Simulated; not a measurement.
## AlAs (F-43m): optical mode 1 T2, doublet against strain, fitted and tested on a withheld row

System: AlAs (F-43m), 1 Al and 1 As in the cell. From the study “AlAs (F-43m): modes against uniaxial strain along [001]”.

Method: DFT PBE, scalar-relativistic, plane waves, PAW; PAW set soft_1. Settings shared by all rows: cutoff 420 eV. With the field response the log warns that the k mesh is coarse for the force constants too, so the frequencies are to be taken as unconverged. These are harmonic frequencies at zero temperature: anharmonic shifts, linewidths and thermal expansion are left out. Only the zone centre was solved, so an instability at another wavevector cannot show here.

Without the LO-TO term; optical modes are counted from below at rest and tracked from member to member by their patterns, and modes that stay within 0.3 cm⁻¹ of each other stand once; labels, where given, are those at rest; the edges not held and the atoms are relaxed in each cell.

The table, with one value held back:

```csv
strain (%),"optical mode 1 T2, doublet (cm⁻¹)"
-4,351.28
-3,?
-2,348.65
-1,347.09
0,345.39
1,343.48
2,341.46
3,339.31
4,337.02
```

Q: Choose a law, fit it, and give the withheld optical mode 1 T2, doublet (strain = -3 %).

**Law.** A mode that keeps its pattern shifts smoothly with strain, linearly at first; a cubic holds the slope and its change. In symbols, ω = c0 + c1 x + c2 x² + c3 x³, x in %, with optical mode 1 T2, doublet in cm⁻¹.

**Fit.** Least squares on 8 rows gives c0 = 345.368, c1 = -1.8031, c2 = -0.076198 and c3 = 0.0012985.

```csv
strain (%),computed,fit,computed − fit
-4,351.28,351.278,0.002
-2,348.65,348.659,-0.009
-1,347.09,347.094,-0.004
0,345.39,345.368,0.022
1,343.48,343.490,-0.010
2,341.46,341.467,-0.007
3,339.31,339.308,0.002
4,337.02,337.020,0.000
```

At zero strain the mode shifts by -1.8 cm⁻¹, or -0.522 %, for each percent of strain.

**Prediction.** At strain = -3 % the law predicts 350.056 cm⁻¹. The computed value is 350.05 cm⁻¹, within one unit of its last digit of the prediction. The row lies between fitted rows, so this is an interpolation. The miss is of the size of the rounding of the printed values.

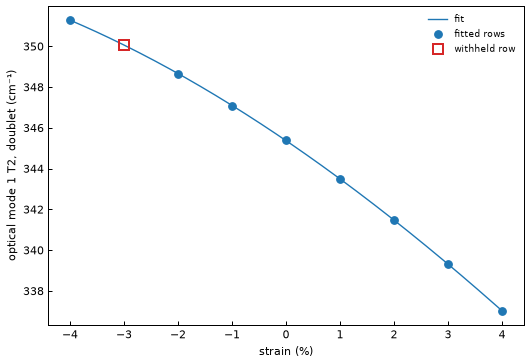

The rows, the fitted law and the withheld row.

Wall times in the study that this comes from, which may hold more runs than are used here (PBE, AlAs, 2 atoms, cutoff 420 eV), all on 4 threads of Arm Neoverse V2, shared host:

| run | k-mesh | runs | wall time |
| --- | --- | --- | --- |
| cell relaxation | 8×8×8 | 1 | 2.2 s |
| cell relaxation | 12×12×12 | 9 | 2.5 to 10 s each |
| DFPT phonons | 12×12×12 | 9 | 32 s to 2 min each |

[Logs are printed without paths, hosts, clocks, repeated set-up lines and the standing remarks that a program may print on its own settings, such as how far it seeks lower states.]

[Hosts, paths, dates, database ids (printed as entryN), source tags and the programs' standing remarks are cut or masked in the printed files.]
